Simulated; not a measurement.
# BeGeH2 (singlet): PBE, BLYP, r2SCAN, B97M-V, PBE0, B3LYP, wB97M-V, B2PLYP over vertical spin and charge gaps, def2-QZVPP

How well do these functionals follow the top wave-function level for BeGeH2 (singlet) over vertical spin and charge gaps?

Method: def2-QZVPP, all electrons in the functionals, frozen cores in the correlation of double hybrids and RPA; program: unnamed code, Gaussian basis.

The runs, in order: PBE, BLYP, r2SCAN, B97M-V, PBE0, B3LYP, wB97M-V, B2PLYP, at charge 0, singlet; charge 0, triplet; charge 1, doublet.

6 further runs of the same task are left out: 6 set aside as unsound or not needed.

## (1) The system

The geometry is a PBE0/def2-TZVP stationary point (not a proven minimum). No spin-orbit coupling is included. The filled d shell of Ge may be among the frozen orbitals whatever the setting's name suggests; the logs give the count.

4 atoms, charge 0, spin multiplicity 1.

Atoms are counted from 1 here; the program's logs count them from 0.

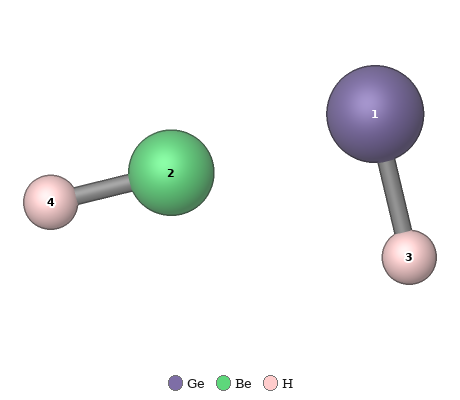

The structure; germanium purple, beryllium green, hydrogen pink; atoms are numbered from 1 in the order of the file.

As a file:

```csv
atom,x (Å),y (Å),z (Å)
Ge1,0.0000,-0.0249,0.2925
Be2,0.0000,0.0245,-2.0095
H3,0.0000,1.5740,0.2468
H4,0.0000,0.0001,-3.3560
```

No dispersion term is added; B97M-V, wB97M-V hold VV10 nonlocal correlation. B3LYP takes the VWN-RPA correlation.

The geometry shown and the zero of energy belong to the point charge 0, singlet. The yardstick, RCCSD(T), and other wave-function levels (R restricted, U unrestricted, valence and pair active spaces) come from earlier runs.

## (2) PBE, charge 0, singlet

in.yaml reads:

```yaml
crystal:
  periodic: [false, false, false]
  atoms:
    - {symbol: Ge, position_ang: [0.000000, -0.024875, 0.292461]}
    - {symbol: Be, position_ang: [0.000000, 0.024459, -2.009547]}
    - {symbol: H, position_ang: [0.000000, 1.573958, 0.246777]}
    - {symbol: H, position_ang: [0.000000, 0.000071, -3.356038]}
basis:
  gaussian: {orbitals: "def2-QZVPP.json"}
magnetization: {spin_polarized: true, initial_magnetization: 0}
hamiltonian: {xc: {name: PBE}}
output: {orbitals: {seedname: orbitals}}
```

Run with:

```sh
> dft run in.yaml --threads 1 --pin off --events-out ev --progress --plain --max-ram 2393MiB
```

The program printed:

```text
Functional definition: PBE
  name "PBE"
  cite "Perdew, Burke & Ernzerhof, Phys. Rev. Lett. 77, 3865 (1996) doi:10.1103/PhysRevLett.77.3865"
  parent pbe
  parameter kappa = 0.804
  parameter beta = 0.06672455060314922
  exchange = pbe_x(kappa = kappa, mu = beta*pi^2/3)
  correlation = pbe_c(beta = beta)
797 factors; their error is unknown
mean field evaluation 1: about -56940.4317 eV, gradient 1.7e1 eV
mean field evaluation 2: about -56940.7535 eV, gradient 1.7e1 eV
mean field evaluation 4: about -56941.6661 eV, gradient 4.6e-1 eV
mean field evaluation 8: about -56941.6568 eV, gradient 1.4e-2 eV
mean field evaluation 16: about -56941.6678 eV, gradient 4.6e-1 eV
mean field evaluation 32: about -56940.7623 eV, gradient 5.1e0 eV
mean field -56941.67072928 eV, -2092.5678028503 hartree, gradient 2.5e-5 eV, S^2 0.240548; 7 other end points of the search recorded, 0 dependent functions left out
reference -56941.67077326 eV, -2092.5678044667 hartree; 19, 19 occupied and 166, 166 virtual orbitals, 797 factors
Total energy: -56941.67077326 eV, -2092.5678044667 hartree
```

Run time: 13 s. Hardware: 1 thread of Arm Neoverse V2, shared host; peak memory 0.32 GiB.

From the report: ⟨S²⟩ of the determinant 0.241 (pure singlet: 0.00).

## (3) PBE, charge 0, triplet

Edit in.yaml of step 2 so:

```diff
@@ -9,3 +9,3 @@
   gaussian: {orbitals: "def2-QZVPP.json"}
-magnetization: {spin_polarized: true, initial_magnetization: 0}
+magnetization: {spin_polarized: true, initial_magnetization: 2}
 hamiltonian: {xc: {name: PBE}}
```

Launched as before.

The program printed:

```text
Functional definition: PBE
  name "PBE"
  cite "Perdew, Burke & Ernzerhof, Phys. Rev. Lett. 77, 3865 (1996) doi:10.1103/PhysRevLett.77.3865"
  parent pbe
  parameter kappa = 0.804
  parameter beta = 0.06672455060314922
  exchange = pbe_x(kappa = kappa, mu = beta*pi^2/3)
  correlation = pbe_c(beta = beta)
797 factors; their error is unknown
mean field evaluation 1: about -56939.9352 eV, gradient 1.7e1 eV
mean field evaluation 2: about -56940.0560 eV, gradient 1.9e1 eV
mean field evaluation 4: about -56941.2314 eV, gradient 1.3e0 eV
mean field evaluation 8: about -56941.2427 eV, gradient 4.2e-2 eV
mean field evaluation 16: about -56941.2336 eV, gradient 6.5e-5 eV
mean field -56941.23364885 eV, -2092.5517404410 hartree, gradient 1.5e-5 eV, S^2 2.005047; 0 other end points of the search recorded, 0 dependent functions left out
reference -56941.23369500 eV, -2092.5517421367 hartree; 20, 18 occupied and 165, 167 virtual orbitals, 797 factors
Total energy: -56941.23369500 eV, -2092.5517421367 hartree
```

Run time: 3.7 s. Hardware: 1 thread of Arm Neoverse V2, shared host.

From the report: ⟨S²⟩ of the determinant 2.005 (pure triplet: 2.00).

From charge 0, singlet: +0.437 eV.

## (4) PBE, charge 1, doublet

Edit in.yaml of step 3 so:

```diff
@@ -9,3 +9,4 @@
   gaussian: {orbitals: "def2-QZVPP.json"}
-magnetization: {spin_polarized: true, initial_magnetization: 2}
+total_charge: 1
+magnetization: {spin_polarized: true, initial_magnetization: 1}
 hamiltonian: {xc: {name: PBE}}
```

Launched as before.

The program printed:

```text
Functional definition: PBE
  name "PBE"
  cite "Perdew, Burke & Ernzerhof, Phys. Rev. Lett. 77, 3865 (1996) doi:10.1103/PhysRevLett.77.3865"
  parent pbe
  parameter kappa = 0.804
  parameter beta = 0.06672455060314922
  exchange = pbe_x(kappa = kappa, mu = beta*pi^2/3)
  correlation = pbe_c(beta = beta)
797 factors; their error is unknown
mean field evaluation 1: about -56931.5361 eV, gradient 1.7e1 eV
mean field evaluation 2: about -56912.3871 eV, gradient 3.6e1 eV
mean field evaluation 4: about -56933.2028 eV, gradient 4.2e0 eV
mean field evaluation 8: about -56933.3273 eV, gradient 1.5e-1 eV
mean field evaluation 16: about -56933.3181 eV, gradient 3.7e-4 eV
mean field evaluation 32: about -56931.6375 eV, gradient 4.0e-5 eV
mean field -56933.31806134 eV, -2092.2608479652 hartree, gradient 1.1e-5 eV, S^2 0.754109; 3 other end points of the search recorded, 0 dependent functions left out
reference -56933.31810773 eV, -2092.2608496698 hartree; 19, 18 occupied and 166, 167 virtual orbitals, 797 factors
Total energy: -56933.31810773 eV, -2092.2608496698 hartree
```

It took 8.5 s on 1 thread of Arm Neoverse V2, shared host; peak memory 0.32 GiB.

From the report: ⟨S²⟩ of the determinant 0.754 (pure doublet: 0.75).

From charge 0, singlet: +8.353 eV.

## (5) BLYP, charge 0, singlet

Edit in.yaml of step 4 so:

```diff
@@ -9,5 +9,3 @@
   gaussian: {orbitals: "def2-QZVPP.json"}
-total_charge: 1
-magnetization: {spin_polarized: true, initial_magnetization: 1}
-hamiltonian: {xc: {name: PBE}}
-output: {orbitals: {seedname: orbitals}}
+magnetization: {spin_polarized: true, initial_magnetization: 0}
+hamiltonian: {xc: {name: BLYP}}
```

The command is unchanged.

The program printed:

```text
Functional definition: BLYP
  name "BLYP"
  cite "Becke, Phys. Rev. A 38, 3098 (1988) doi:10.1103/PhysRevA.38.3098"
  cite "Lee, Yang & Parr, Phys. Rev. B 37, 785 (1988) doi:10.1103/PhysRevB.37.785"
  parameter beta = 0.0042
  parameter a = 0.04918
  parameter b = 0.132
  parameter c = 0.2533
  parameter d = 0.349
  exchange = b88_x(beta = beta)
  correlation = lyp_c(a = a, b = b, c = c, d = d)
797 factors; their error is unknown
mean field evaluation 1: about -56951.3605 eV, gradient 1.8e1 eV
mean field evaluation 2: about -56951.7267 eV, gradient 1.9e1 eV
mean field evaluation 4: about -56952.8277 eV, gradient 5.0e-1 eV
mean field evaluation 8: about -56952.8187 eV, gradient 1.4e-2 eV
mean field evaluation 16: about -56952.8165 eV, gradient 3.8e-1 eV
mean field evaluation 32: about -56952.8196 eV, gradient 4.2e-6 eV
mean field -56952.81962125 eV, -2092.9775170734 hartree, gradient 4.2e-6 eV, S^2 0.066381; 7 other end points of the search recorded, 0 dependent functions left out
reference -56952.81992861 eV, -2092.9775283687 hartree; 19, 19 occupied and 166, 166 virtual orbitals, 797 factors
Total energy: -56952.81992861 eV, -2092.9775283687 hartree
```

Wall time 21 s (1 thread of Arm Neoverse V2, shared host); peak memory 0.35 GiB.

From the report: ⟨S²⟩ of the determinant 0.066 (pure singlet: 0.00).

## (6) BLYP, charge 0, triplet

Edit in.yaml of step 5 so:

```diff
@@ -9,3 +9,3 @@
   gaussian: {orbitals: "def2-QZVPP.json"}
-magnetization: {spin_polarized: true, initial_magnetization: 0}
+magnetization: {spin_polarized: true, initial_magnetization: 2}
 hamiltonian: {xc: {name: BLYP}}
```

Launched as before.

The program printed:

```text
Functional definition: BLYP
  name "BLYP"
  cite "Becke, Phys. Rev. A 38, 3098 (1988) doi:10.1103/PhysRevA.38.3098"
  cite "Lee, Yang & Parr, Phys. Rev. B 37, 785 (1988) doi:10.1103/PhysRevB.37.785"
  parameter beta = 0.0042
  parameter a = 0.04918
  parameter b = 0.132
  parameter c = 0.2533
  parameter d = 0.349
  exchange = b88_x(beta = beta)
  correlation = lyp_c(a = a, b = b, c = c, d = d)
797 factors; their error is unknown
mean field evaluation 1: about -56950.7460 eV, gradient 1.8e1 eV
mean field evaluation 2: about -56950.8766 eV, gradient 2.0e1 eV
mean field evaluation 4: about -56952.2453 eV, gradient 1.2e0 eV
mean field evaluation 8: about -56952.2525 eV, gradient 4.5e-2 eV
mean field evaluation 16: about -56952.2434 eV, gradient 3.3e-5 eV
mean field -56952.24344057 eV, -2092.9563428238 hartree, gradient 1.3e-5 eV, S^2 2.003362; 0 other end points of the search recorded, 0 dependent functions left out
reference -56952.24374748 eV, -2092.9563541024 hartree; 20, 18 occupied and 165, 167 virtual orbitals, 797 factors
Total energy: -56952.24374748 eV, -2092.9563541024 hartree
```

Wall time 4.2 s (1 thread of Arm Neoverse V2, shared host).

From the report: ⟨S²⟩ of the determinant 2.003 (pure triplet: 2.00).

From charge 0, singlet: +0.576 eV.

## (7) BLYP, charge 1, doublet

Edit in.yaml of step 6 so:

```diff
@@ -9,3 +9,4 @@
   gaussian: {orbitals: "def2-QZVPP.json"}
-magnetization: {spin_polarized: true, initial_magnetization: 2}
+total_charge: 1
+magnetization: {spin_polarized: true, initial_magnetization: 1}
 hamiltonian: {xc: {name: BLYP}}
```

Launched as before.

The program printed:

```text
Functional definition: BLYP
  name "BLYP"
  cite "Becke, Phys. Rev. A 38, 3098 (1988) doi:10.1103/PhysRevA.38.3098"
  cite "Lee, Yang & Parr, Phys. Rev. B 37, 785 (1988) doi:10.1103/PhysRevB.37.785"
  parameter beta = 0.0042
  parameter a = 0.04918
  parameter b = 0.132
  parameter c = 0.2533
  parameter d = 0.349
  exchange = b88_x(beta = beta)
  correlation = lyp_c(a = a, b = b, c = c, d = d)
797 factors; their error is unknown
mean field evaluation 1: about -56942.5597 eV, gradient 1.8e1 eV
mean field evaluation 2: about -56923.1225 eV, gradient 3.7e1 eV
mean field evaluation 4: about -56944.4163 eV, gradient 4.6e0 eV
mean field evaluation 8: about -56944.5779 eV, gradient 9.1e-2 eV
mean field evaluation 16: about -56944.5677 eV, gradient 5.5e-5 eV
mean field evaluation 32: about -56942.3540 eV, gradient 7.6e0 eV
mean field -56944.56767345 eV, -2092.6742635849 hartree, gradient 5.5e-5 eV, S^2 0.753381; 3 other end points of the search recorded, 0 dependent functions left out
reference -56944.56799232 eV, -2092.6742753033 hartree; 19, 18 occupied and 166, 167 virtual orbitals, 797 factors
Total energy: -56944.56799232 eV, -2092.6742753033 hartree
```

It took 9 s on 1 thread of Arm Neoverse V2, shared host; peak memory 0.32 GiB.

From the report: ⟨S²⟩ of the determinant 0.753 (pure doublet: 0.75).

From charge 0, singlet: +8.252 eV.

## (8) r2SCAN, charge 0, singlet

Edit in.yaml of step 7 so:

```diff
@@ -9,4 +9,3 @@
   gaussian: {orbitals: "def2-QZVPP.json"}
-total_charge: 1
-magnetization: {spin_polarized: true, initial_magnetization: 1}
-hamiltonian: {xc: {name: BLYP}}
+magnetization: {spin_polarized: true, initial_magnetization: 0}
+hamiltonian: {xc: {name: r2SCAN}}
```

The command is unchanged.

The program printed (excerpt; [...] marks lines left out):

```text
Functional definition: r2SCAN
  name "r2SCAN"
  cite "Furness, Kaplan, Ning, Perdew & Sun, J. Phys. Chem. Lett. 11, 8208 (2020) doi:10.1021/acs.jpclett.0c02405"
  cite "Furness, Kaplan, Ning, Perdew & Sun, J. Phys. Chem. Lett. 11, 9248 (2020) doi:10.1021/acs.jpclett.0c03077"
  parent r2scan
[...]
797 factors; their error is unknown
[...]
mean field -56950.53869816 eV, -2092.8936946957 hartree, gradient 5.3e-5 eV, S^2 0.540850; 5 other end points of the search recorded, 0 dependent functions left out
reference -56950.53871781 eV, -2092.8936954181 hartree; 19, 19 occupied and 166, 166 virtual orbitals, 797 factors
Total energy: -56950.53871781 eV, -2092.8936954181 hartree
```

Wall time 29 s (1 thread of Arm Neoverse V2, shared host); peak memory 0.36 GiB.

From the report: ⟨S²⟩ of the determinant 0.541 (pure singlet: 0.00). The determinant is far from a pure spin state, so its energy mixes those of several spin states (harmless only where they are near-degenerate, as at dissociation).

## (9) r2SCAN, charge 0, triplet

Edit in.yaml of step 8 so:

```diff
@@ -9,3 +9,3 @@
   gaussian: {orbitals: "def2-QZVPP.json"}
-magnetization: {spin_polarized: true, initial_magnetization: 0}
+magnetization: {spin_polarized: true, initial_magnetization: 2}
 hamiltonian: {xc: {name: r2SCAN}}
```

Same command.

The program printed:

```text
Functional definition: r2SCAN
  name "r2SCAN"
  cite "Furness, Kaplan, Ning, Perdew & Sun, J. Phys. Chem. Lett. 11, 8208 (2020) doi:10.1021/acs.jpclett.0c02405"
  cite "Furness, Kaplan, Ning, Perdew & Sun, J. Phys. Chem. Lett. 11, 9248 (2020) doi:10.1021/acs.jpclett.0c03077"
  parent r2scan
  parameter k0 = 0.174
  parameter k1 = 0.065
  parameter a1 = 4.9479
  exchange = r2scan_x(k0 = k0, k1 = k1, a1 = a1)
  correlation = r2scan_c
797 factors; their error is unknown
mean field evaluation 1: about -56949.2970 eV, gradient 1.3e1 eV
mean field evaluation 2: about -56949.7190 eV, gradient 1.2e1 eV
mean field evaluation 4: about -56950.2183 eV, gradient 8.5e-1 eV
mean field evaluation 8: about -56950.2142 eV, gradient 3.8e-2 eV
mean field evaluation 16: about -56950.2143 eV, gradient 4.7e-5 eV
mean field -56950.21425319 eV, -2092.8817715631 hartree, gradient 4.7e-5 eV, S^2 2.011784; 0 other end points of the search recorded, 0 dependent functions left out
reference -56950.21427333 eV, -2092.8817723034 hartree; 20, 18 occupied and 165, 167 virtual orbitals, 797 factors
Total energy: -56950.21427333 eV, -2092.8817723034 hartree
```

Wall time 8 s (1 thread of Arm Neoverse V2, shared host); peak memory 0.34 GiB.

From the report: ⟨S²⟩ of the determinant 2.012 (pure triplet: 2.00).

From charge 0, singlet: +0.324 eV.

## (10) r2SCAN, charge 1, doublet

Edit in.yaml of step 9 so:

```diff
@@ -9,3 +9,4 @@
   gaussian: {orbitals: "def2-QZVPP.json"}
-magnetization: {spin_polarized: true, initial_magnetization: 2}
+total_charge: 1
+magnetization: {spin_polarized: true, initial_magnetization: 1}
 hamiltonian: {xc: {name: r2SCAN}}
```

Same command.

The program printed:

```text
Functional definition: r2SCAN
  name "r2SCAN"
  cite "Furness, Kaplan, Ning, Perdew & Sun, J. Phys. Chem. Lett. 11, 8208 (2020) doi:10.1021/acs.jpclett.0c02405"
  cite "Furness, Kaplan, Ning, Perdew & Sun, J. Phys. Chem. Lett. 11, 9248 (2020) doi:10.1021/acs.jpclett.0c03077"
  parent r2scan
  parameter k0 = 0.174
  parameter k1 = 0.065
  parameter a1 = 4.9479
  exchange = r2scan_x(k0 = k0, k1 = k1, a1 = a1)
  correlation = r2scan_c
797 factors; their error is unknown
mean field evaluation 1: about -56940.8737 eV, gradient 1.4e1 eV
mean field evaluation 2: about -56940.2432 eV, gradient 1.6e1 eV
mean field evaluation 4: about -56942.1267 eV, gradient 2.1e0 eV
mean field evaluation 8: about -56942.1408 eV, gradient 9.7e-2 eV
mean field evaluation 16: about -56942.1313 eV, gradient 3.1e-4 eV
mean field -56942.13126892 eV, -2092.5847273699 hartree, gradient 6.7e-5 eV, S^2 0.760392; 1 other end points of the search recorded, 0 dependent functions left out
reference -56942.13128751 eV, -2092.5847280533 hartree; 19, 18 occupied and 166, 167 virtual orbitals, 797 factors
Total energy: -56942.13128751 eV, -2092.5847280533 hartree
```

Run time: 9.5 s. Hardware: 1 thread of Arm Neoverse V2, shared host.

From the report: ⟨S²⟩ of the determinant 0.760 (pure doublet: 0.75).

From charge 0, singlet: +8.407 eV.

## (11) B97M-V, charge 0, singlet

Edit in.yaml of step 10 so:

```diff
@@ -9,4 +9,3 @@
   gaussian: {orbitals: "def2-QZVPP.json"}
-total_charge: 1
-magnetization: {spin_polarized: true, initial_magnetization: 1}
-hamiltonian: {xc: {name: r2SCAN}}
+magnetization: {spin_polarized: true, initial_magnetization: 0}
+hamiltonian: {xc: {name: B97M-V}}
```

Launched as before.

The program printed (excerpt; [...] marks lines left out):

```text
Functional definition: B97M-V
  name "B97M-V"
  cite "Mardirossian & Head-Gordon, J. Chem. Phys. 142, 074111 (2015) doi:10.1063/1.4907719"
  cite "Becke, J. Chem. Phys. 107, 8554 (1997) doi:10.1063/1.475007"
  cite "Vydrov & Van Voorhis, J. Chem. Phys. 133, 244103 (2010) doi:10.1063/1.3521275"
  # Of w^i u^j: cxij and so on, Table III.
[...]
  gx(w, u) = cx00 + cx01*u + cx02*u^2 + (cx10 + cx11*u)*w
  gss(w, u) = css00 + css02*u^2 + css10*w + (css32*w^3 + css42*w^4)*u^2
  gos(w, u) = cos00 + cos01*u + cos03*u^3 + cos10*w + cos32*w^3*u^2
[...]
      + integral(e_c_pw_mod_opposite_spin*gos(b97_w_opposite, b97_u_opposite)) + vv10(b, c)
797 factors; their error is unknown
[...]
mean field -56941.22144800 eV, -2092.5512920677 hartree, gradient 5.6e-6 eV, S^2 0.141465; 7 other end points of the search recorded, 0 dependent functions left out
reference -56941.22151175 eV, -2092.5512944105 hartree; 19, 19 occupied and 166, 166 virtual orbitals, 797 factors
Total energy: -56941.22151175 eV, -2092.5512944105 hartree
```

It took 63 s on 1 thread of Arm Neoverse V2, shared host; peak memory 0.47 GiB.

From the report: ⟨S²⟩ of the determinant 0.141 (pure singlet: 0.00).

## (12) B97M-V, charge 0, triplet

Edit in.yaml of step 11 so:

```diff
@@ -9,3 +9,3 @@
   gaussian: {orbitals: "def2-QZVPP.json"}
-magnetization: {spin_polarized: true, initial_magnetization: 0}
+magnetization: {spin_polarized: true, initial_magnetization: 2}
 hamiltonian: {xc: {name: B97M-V}}
```

Same command.

The program printed (excerpt; [...] marks lines left out):

```text
Functional definition: B97M-V
  name "B97M-V"
  cite "Mardirossian & Head-Gordon, J. Chem. Phys. 142, 074111 (2015) doi:10.1063/1.4907719"
  cite "Becke, J. Chem. Phys. 107, 8554 (1997) doi:10.1063/1.475007"
  cite "Vydrov & Van Voorhis, J. Chem. Phys. 133, 244103 (2010) doi:10.1063/1.3521275"
  # Of w^i u^j: cxij and so on, Table III.
[...]
  gx(w, u) = cx00 + cx01*u + cx02*u^2 + (cx10 + cx11*u)*w
  gss(w, u) = css00 + css02*u^2 + css10*w + (css32*w^3 + css42*w^4)*u^2
  gos(w, u) = cos00 + cos01*u + cos03*u^3 + cos10*w + cos32*w^3*u^2
[...]
      + integral(e_c_pw_mod_opposite_spin*gos(b97_w_opposite, b97_u_opposite)) + vv10(b, c)
797 factors; their error is unknown
[...]
mean field -56940.69850219 eV, -2092.5320741639 hartree, gradient 4.2e-5 eV, S^2 2.006347; 0 other end points of the search recorded, 0 dependent functions left out
reference -56940.69856835 eV, -2092.5320765953 hartree; 20, 18 occupied and 165, 167 virtual orbitals, 797 factors
Total energy: -56940.69856835 eV, -2092.5320765953 hartree
```

Wall time 12 s (1 thread of Arm Neoverse V2, shared host); peak memory 0.3 GiB.

From the report: ⟨S²⟩ of the determinant 2.006 (pure triplet: 2.00).

From charge 0, singlet: +0.523 eV.

## (13) B97M-V, charge 1, doublet

Edit in.yaml of step 12 so:

```diff
@@ -9,3 +9,4 @@
   gaussian: {orbitals: "def2-QZVPP.json"}
-magnetization: {spin_polarized: true, initial_magnetization: 2}
+total_charge: 1
+magnetization: {spin_polarized: true, initial_magnetization: 1}
 hamiltonian: {xc: {name: B97M-V}}
```

The command is unchanged.

The program printed (excerpt; [...] marks lines left out):

```text
Functional definition: B97M-V
  name "B97M-V"
  cite "Mardirossian & Head-Gordon, J. Chem. Phys. 142, 074111 (2015) doi:10.1063/1.4907719"
  cite "Becke, J. Chem. Phys. 107, 8554 (1997) doi:10.1063/1.475007"
  cite "Vydrov & Van Voorhis, J. Chem. Phys. 133, 244103 (2010) doi:10.1063/1.3521275"
  # Of w^i u^j: cxij and so on, Table III.
[...]
  gx(w, u) = cx00 + cx01*u + cx02*u^2 + (cx10 + cx11*u)*w
  gss(w, u) = css00 + css02*u^2 + css10*w + (css32*w^3 + css42*w^4)*u^2
  gos(w, u) = cos00 + cos01*u + cos03*u^3 + cos10*w + cos32*w^3*u^2
[...]
      + integral(e_c_pw_mod_opposite_spin*gos(b97_w_opposite, b97_u_opposite)) + vv10(b, c)
797 factors; their error is unknown
[...]
mean field -56932.81383338 eV, -2092.2423179296 hartree, gradient 2.9e-5 eV, S^2 0.754598; 3 other end points of the search recorded, 0 dependent functions left out
reference -56932.81390117 eV, -2092.2423204206 hartree; 19, 18 occupied and 166, 167 virtual orbitals, 797 factors
Total energy: -56932.81390117 eV, -2092.2423204206 hartree
```

Run time: 26 s. Hardware: 1 thread of Arm Neoverse V2, shared host; peak memory 0.42 GiB.

From the report: ⟨S²⟩ of the determinant 0.755 (pure doublet: 0.75).

From charge 0, singlet: +8.408 eV.

## (14) PBE0, charge 0, singlet

Edit in.yaml of step 13 so:

```diff
@@ -9,4 +9,4 @@
   gaussian: {orbitals: "def2-QZVPP.json"}
-total_charge: 1
-magnetization: {spin_polarized: true, initial_magnetization: 1}
-hamiltonian: {xc: {name: B97M-V}}
+magnetization: {spin_polarized: true, initial_magnetization: 0}
+hamiltonian: {xc: {name: PBE0}}
+output: {orbitals: {seedname: orbitals}}
```

Same command.

The program printed:

```text
Functional definition: PBE0
  name "PBE0"
  cite "Adamo & Barone, J. Chem. Phys. 110, 6158 (1999) doi:10.1063/1.478522"
  cite "Perdew, Burke & Ernzerhof, Phys. Rev. Lett. 77, 3865 (1996) doi:10.1103/PhysRevLett.77.3865"
  parent pbe
  parameter a = 0.25
  parameter kappa = 0.804
  parameter beta = 0.06672455060314922
  exchange = (1 - a)*pbe_x(kappa = kappa, mu = beta*pi^2/3) + a*exact_x
  correlation = pbe_c(beta = beta)
844 factors; their error is unknown
mean field evaluation 1: about -56942.5530 eV, gradient 1.1e1 eV
mean field evaluation 2: about -56942.9047 eV, gradient 8.5e0 eV
mean field evaluation 4: about -56943.0885 eV, gradient 4.6e-1 eV
mean field evaluation 8: about -56943.2299 eV, gradient 4.1e-3 eV
mean field evaluation 16: about -56943.2478 eV, gradient 3.9e-1 eV
mean field evaluation 32: about -56943.2299 eV, gradient 4.5e-5 eV
mean field -56943.25271330 eV, -2092.6259396908 hartree, gradient 2.4e-5 eV, S^2 0.291202; 4 other end points of the search recorded, 0 dependent functions left out
reference -56943.25274685 eV, -2092.6259409237 hartree; 19, 19 occupied and 166, 166 virtual orbitals, 844 factors
Total energy: -56943.25274685 eV, -2092.6259409237 hartree
```

Wall time 20 s (1 thread of Arm Neoverse V2, shared host); peak memory 0.49 GiB.

From the report: ⟨S²⟩ of the determinant 0.291 (pure singlet: 0.00).

(Continued in part 2 of 2.)
